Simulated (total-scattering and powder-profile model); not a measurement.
# The size of a Ru₂B₃ particle from small-angle scattering

A sphere 1.2 nm across, with 101 atoms, was cut from crystalline Ru₂B₃, and its scattering of X-rays was summed over all pairs of atoms. It lies in vacuum.

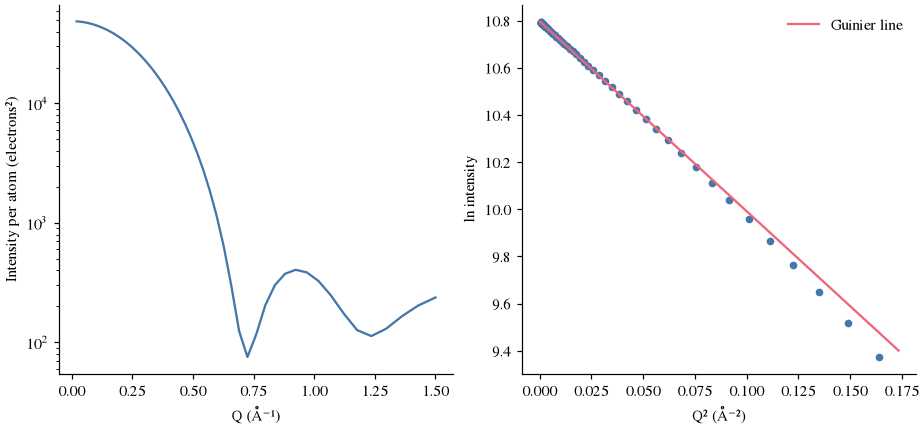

At small Q the intensity follows exp(−Q²R_g²/3). The slope of ln I against Q² is −8.1 Å², so R_g = √(3 × 8.1) = 4.9 Å; the atoms' positions give 4.8 Å. For a smooth sphere R_g = √(3/5) R, 4.6 Å for the radius of 6 Å. The first minimum, at 0.73 Å⁻¹, tells the size too: a sphere has it where QR = 4.49, so R = 6.2 Å.

Values given without a source come from calculations.

Measured cost of a run of the study that this comes from (pymatgen, X-ray powder pattern, B3Ru2): 1.2 s on 1 thread of Arm Neoverse V2, shared host.
